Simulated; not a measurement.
# C₂H₇OSi radical: one molecule under many settings

How do the results and run time of C₂H₇OSi radical respond when the settings are drawn wide?

Program: an electronic-structure code, Gaussian basis. Level of theory: the settings change from run to run. These are calculated values, not measurements.

## (1) The molecule

An earlier PBE0-D4 in a triple-zeta def2 set relaxation fixed the geometry.

11 atoms, charge 0, spin multiplicity 2.

Atoms are counted from 1 here; the program's logs count them from 0.

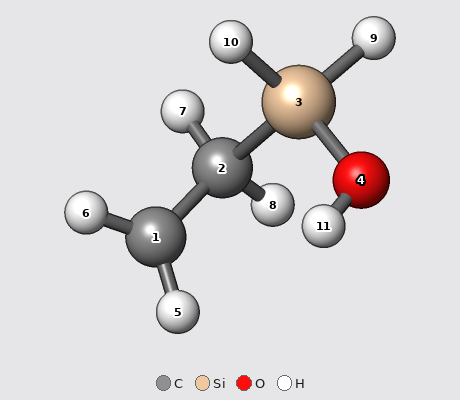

The geometry (carbon grey, silicon light orange, oxygen red, hydrogen white); atoms are numbered from 1 in the order of the file.

## (2) revPBE/cc-pVTZ-DK

This run has atoms shaken by 0.15 Å, D3(BJ) dispersion.

Contents of in.yaml:

```yaml
crystal:
  periodic: [false, false, false]
  atoms:
    - {symbol: C, position_ang: [-0.921852, 1.003480, -0.377545]}
    - {symbol: C, position_ang: [0.225258, 0.693593, -0.067283]}
    - {symbol: Si, position_ang: [0.625999, -0.594744, 0.421250]}
    - {symbol: O, position_ang: [0.732847, -1.927658, -0.365438]}
    - {symbol: H, position_ang: [-1.878878, 0.391906, -1.442752]}
    - {symbol: H, position_ang: [-2.006894, 1.194078, 0.404201]}
    - {symbol: H, position_ang: [0.432487, 1.619681, 0.413702]}
    - {symbol: H, position_ang: [1.024975, 0.571263, -1.062872]}
    - {symbol: H, position_ang: [2.509559, -0.750903, 0.407061]}
    - {symbol: H, position_ang: [0.327859, -0.701602, 1.715506]}
    - {symbol: H, position_ang: [-0.526812, -2.186363, -0.276054]}
basis:
  gaussian: {orbitals: cc-pVTZ-DK}
magnetization: {spin_polarized: true, initial_magnetization: 1}
hamiltonian: {xc: {name: revPBE}, dispersion: d3bj}
output: {forces: true}
```

Command:

```console
> dft run in.yaml --threads 4 --pin off --events-out ev --progress --plain --max-ram 10444MiB
```

What it wrote, shortened:

```text
Functional definition: revPBE
  name "revPBE"
  cite "Zhang & Yang, Phys. Rev. Lett. 80, 890 (1998) doi:10.1103/PhysRevLett.80.890"
  cite "Perdew, Burke & Ernzerhof, Phys. Rev. Lett. 77, 3865 (1996) doi:10.1103/PhysRevLett.77.3865"
[...]
1186 factors; their error is unknown
[...]
mean field -12118.14643362 eV, -445.3336674609 hartree, gradient 7.6e-5 eV, S^2 0.755922; 0 other end points of the search recorded, 0 dependent functions left out
[...]
reference -12118.14648705 eV, -445.3336694246 hartree; 21, 20 occupied and 201, 202 virtual orbitals, 1186 factors
Total energy: -12118.77712032 eV, -445.3568447696 hartree
Relativity: scalar
Atom 0 at    -0.921852     1.003480    -0.377545 Å, force   -20.576623     1.940517    -5.096682 eV/Å
Atom 1 at     0.225258     0.693593    -0.067283 Å, force     6.535837    15.981274    -7.871204 eV/Å
Atom 2 at     0.625999    -0.594744     0.421250 Å, force    12.236694   -15.937250     8.123399 eV/Å
Atom 3 at     0.732847    -1.927658    -0.365438 Å, force    -6.088574    -4.756894    -2.190388 eV/Å
Atom 4 at    -1.878878     0.391906    -1.442752 Å, force     3.011151     1.068495     2.287255 eV/Å
Atom 5 at    -2.006894     1.194078     0.404201 Å, force     3.743545    -0.174410    -1.534943 eV/Å
Atom 6 at     0.432487     1.619681     0.413702 Å, force     1.935525     0.813855     1.437082 eV/Å
Atom 7 at     1.024975     0.571263    -1.062872 Å, force    -1.465242     0.888988     1.401270 eV/Å
Atom 8 at     2.509559    -0.750903     0.407061 Å, force    -2.058208     0.848561     0.293584 eV/Å
Atom 9 at     0.327859    -0.701602     1.715506 Å, force    -1.441953    -0.820454     4.036980 eV/Å
Atom 10 at    -0.526812    -2.186363    -0.276054 Å, force     4.167848     0.147318    -0.886353 eV/Å
Dipole moment:    -0.597779     0.345407     0.004149 e Å
```

It took 3.3 s on 4 threads of Arm Neoverse V1, shared host.

Largest force 21.673 eV/Å, dipole 3.32 D, ⟨S²⟩ 0.756.

## (3) B2PLYP/aug-cc-pVDZ

Contents of in.yaml:

```yaml
crystal:
  periodic: [false, false, false]
  atoms:
    - {symbol: C, position_ang: [-1.210004, 0.894774, -0.389003]}
    - {symbol: C, position_ang: [0.256964, 0.915873, -0.272182]}
    - {symbol: Si, position_ang: [0.836578, -0.682345, 0.553620]}
    - {symbol: O, position_ang: [0.339903, -2.009074, -0.289005]}
    - {symbol: H, position_ang: [-1.692781, 0.489407, -1.268800]}
    - {symbol: H, position_ang: [-1.838617, 1.198563, 0.438135]}
    - {symbol: H, position_ang: [0.613605, 1.745737, 0.349408]}
    - {symbol: H, position_ang: [0.749398, 0.984368, -1.247330]}
    - {symbol: H, position_ang: [2.318635, -0.771119, 0.581995]}
    - {symbol: H, position_ang: [0.298523, -0.694995, 1.943150]}
    - {symbol: H, position_ang: [-0.606902, -2.128087, -0.379190]}
basis:
  gaussian: {orbitals: aug-cc-pVDZ}
magnetization: {spin_polarized: true, initial_magnetization: 1}
hamiltonian: {xc: {name: B2PLYP}}
output: {forces: true}
```

Launched as before.

What it wrote, shortened:

```text
Functional definition: B2PLYP
  name "B2PLYP"
  cite "Grimme, J. Chem. Phys. 124, 034108 (2006) doi:10.1063/1.2148954"
  cite "Becke, Phys. Rev. A 38, 3098 (1988) doi:10.1103/PhysRevA.38.3098"
  cite "Lee, Yang & Parr, Phys. Rev. B 37, 785 (1988) doi:10.1103/PhysRevB.37.785"
[...]
1560 factors; integrals over basis functions are off by at most 7.8e-4 eV
[...]
mean field -12099.84563872 eV, -444.6611256528 hartree, gradient 2.3e-6 eV, S^2 0.757288; 0 other end points of the search recorded, 0 dependent functions left out
8 core orbitals not correlated: weight in the atoms' cores, before any rotation towards them, 1.000 or more for the frozen orbitals, at most 0.000 for the correlated occupied ones
reference -12099.84586628 eV, -444.6611340157 hartree; 13, 12 occupied and 138, 139 virtual orbitals, 1560 factors
second order -19.37768719 eV of doubles, -0.00000000 eV of singles
[...]
Atom 1 at     0.256964     0.915873    -0.272182 Å, force     0.165157     0.097644    -0.026861 eV/Å
Atom 2 at     0.836578    -0.682345     0.553620 Å, force     0.572176     0.929794     0.867957 eV/Å
Atom 3 at     0.339903    -2.009074    -0.289005 Å, force    -0.253325    -1.172264    -0.737391 eV/Å
Atom 4 at    -1.692781     0.489407    -1.268800 Å, force    -0.112898    -0.083567    -0.179399 eV/Å
Atom 5 at    -1.838617     1.198563     0.438135 Å, force    -0.142377     0.068651     0.167772 eV/Å
Atom 6 at     0.613605     1.745737     0.349408 Å, force     0.061168     0.164024     0.120292 eV/Å
Atom 7 at     0.749398     0.984368    -1.247330 Å, force     0.079699     0.012324    -0.195116 eV/Å
Atom 8 at     2.318635    -0.771119     0.581995 Å, force     0.087837    -0.015930    -0.003240 eV/Å
Atom 9 at     0.298523    -0.694995     1.943150 Å, force    -0.033621    -0.008136     0.078685 eV/Å
Atom 10 at    -0.606902    -2.128087    -0.379190 Å, force    -0.210353    -0.065997    -0.038265 eV/Å
Dipole moment:    -0.203205     0.174770     0.000765 e Å
```

Run time: 14 s. Hardware: 4 threads of Arm Neoverse V1, shared host; peak memory 0.93 GiB.

Largest force 1.408 eV/Å, dipole 1.29 D, ⟨S²⟩ 0.757.

## (4) B3LYP5/def2-TZVPP

Options: coordinates scaled by 0.96.

Contents of in.yaml:

```yaml
crystal:
  periodic: [false, false, false]
  atoms:
    - {symbol: C, position_ang: [-1.161604, 0.858983, -0.373442]}
    - {symbol: C, position_ang: [0.246685, 0.879238, -0.261294]}
    - {symbol: Si, position_ang: [0.803115, -0.655051, 0.531475]}
    - {symbol: O, position_ang: [0.326307, -1.928711, -0.277444]}
    - {symbol: H, position_ang: [-1.625070, 0.469831, -1.218048]}
    - {symbol: H, position_ang: [-1.765073, 1.150620, 0.420610]}
    - {symbol: H, position_ang: [0.589061, 1.675907, 0.335431]}
    - {symbol: H, position_ang: [0.719422, 0.944993, -1.197437]}
    - {symbol: H, position_ang: [2.225890, -0.740275, 0.558715]}
    - {symbol: H, position_ang: [0.286582, -0.667196, 1.865424]}
    - {symbol: H, position_ang: [-0.582626, -2.042964, -0.364022]}
basis:
  gaussian: {orbitals: def2-TZVPP}
magnetization: {spin_polarized: true, initial_magnetization: 1}
hamiltonian: {xc: {name: B3LYP5}}
```

The command is unchanged.

What it wrote, shortened:

```text
Functional definition: B3LYP5
  name "B3LYP5"
  cite "Stephens, Devlin, Chabalowski & Frisch, J. Phys. Chem. 98, 11623 (1994) doi:10.1021/j100096a001"
  cite "Becke, Phys. Rev. A 38, 3098 (1988) doi:10.1103/PhysRevA.38.3098"
  cite "Lee, Yang & Parr, Phys. Rev. B 37, 785 (1988) doi:10.1103/PhysRevB.37.785"
  cite "Vosko, Wilk & Nusair, Can. J. Phys. 58, 1200 (1980) doi:10.1139/p80-159"
[...]
1215 factors; their error is unknown
[...]
mean field -12110.74600574 eV, -445.0617067525 hartree, gradient 2.8e-5 eV, S^2 0.753906; 0 other end points of the search recorded, 0 dependent functions left out
reference -12110.74626212 eV, -445.0617161741 hartree; 21, 20 occupied and 212, 213 virtual orbitals, 1215 factors
Total energy: -12110.74626212 eV, -445.0617161741 hartree
```

Run time: 3.8 s. Hardware: 4 threads of Arm Neoverse V1, shared host; peak memory 0.67 GiB.

⟨S²⟩ 0.754.

## (5) B2PLYP/x2c-TZVPPall

Set apart from the defaults: a point charge of -1.00 e beside it, high accuracy.

Contents of in.yaml:

```yaml
crystal:
  periodic: [false, false, false]
  atoms:
    - {symbol: C, position_ang: [-1.210004, 0.894774, -0.389003]}
    - {symbol: C, position_ang: [0.256964, 0.915873, -0.272182]}
    - {symbol: Si, position_ang: [0.836578, -0.682345, 0.553620]}
    - {symbol: O, position_ang: [0.339903, -2.009074, -0.289005]}
    - {symbol: H, position_ang: [-1.692781, 0.489407, -1.268800]}
    - {symbol: H, position_ang: [-1.838617, 1.198563, 0.438135]}
    - {symbol: H, position_ang: [0.613605, 1.745737, 0.349408]}
    - {symbol: H, position_ang: [0.749398, 0.984368, -1.247330]}
    - {symbol: H, position_ang: [2.318635, -0.771119, 0.581995]}
    - {symbol: H, position_ang: [0.298523, -0.694995, 1.943150]}
    - {symbol: H, position_ang: [-0.606902, -2.128087, -0.379190]}
basis:
  gaussian: {orbitals: x2c-TZVPPall, point_charges: [{charge: -1.00, position_ang: [6.006, 0.845, 0.495]}]}
magnetization: {spin_polarized: true, initial_magnetization: 1}
hamiltonian: {xc: {name: B2PLYP}}
accuracy: high
output: {forces: true}
```

Launched as before.

What it wrote, shortened:

```text
Functional definition: B2PLYP
  name "B2PLYP"
  cite "Grimme, J. Chem. Phys. 124, 034108 (2006) doi:10.1063/1.2148954"
  cite "Becke, Phys. Rev. A 38, 3098 (1988) doi:10.1103/PhysRevA.38.3098"
  cite "Lee, Yang & Parr, Phys. Rev. B 37, 785 (1988) doi:10.1103/PhysRevB.37.785"
[...]
4127 factors; integrals over basis functions are off by at most 5.4e-9 eV
[...]
mean field -12120.47231328 eV, -445.4191419617 hartree, gradient 5.0e-8 eV, S^2 0.757509; 0 other end points of the search recorded, 0 dependent functions left out
8 core orbitals not correlated: weight in the atoms' cores, before any rotation towards them, 1.000 or more for the frozen orbitals, at most 0.000 for the correlated occupied ones
reference -12120.47234193 eV, -445.4191430145 hartree; 13, 12 occupied and 212, 213 virtual orbitals, 4127 factors
second order -22.67584490 eV of doubles, -0.00000000 eV of singles
[...]
Atom 1 at     0.256964     0.915873    -0.272182 Å, force     0.014185     0.151136    -0.062377 eV/Å
Atom 2 at     0.836578    -0.682345     0.553620 Å, force     0.866451     0.175054     0.347663 eV/Å
Atom 3 at     0.339903    -2.009074    -0.289005 Å, force    -0.320604    -0.291710    -0.159254 eV/Å
Atom 4 at    -1.692781     0.489407    -1.268800 Å, force     0.028144     0.034727     0.108009 eV/Å
Atom 5 at    -1.838617     1.198563     0.438135 Å, force     0.049744    -0.047409    -0.095686 eV/Å
Atom 6 at     0.613605     1.745737     0.349408 Å, force    -0.007327    -0.127121    -0.071247 eV/Å
Atom 7 at     0.749398     0.984368    -1.247330 Å, force    -0.028227    -0.021285     0.136431 eV/Å
Atom 8 at     2.318635    -0.771119     0.581995 Å, force    -0.309786     0.020113    -0.000073 eV/Å
Atom 9 at     0.298523    -0.694995     1.943150 Å, force    -0.074985    -0.007563    -0.139236 eV/Å
Atom 10 at    -0.606902    -2.128087    -0.379190 Å, force     0.057473     0.015725    -0.002581 eV/Å
Dipole moment:     0.026448     0.175820     0.010536 e Å
```

It took 67 s on 4 threads of Arm Neoverse V1, shared host; peak memory 1.9 GiB.

Largest force 0.950 eV/Å, dipole 0.86 D, ⟨S²⟩ 0.758.

[end of part 1 of 2]
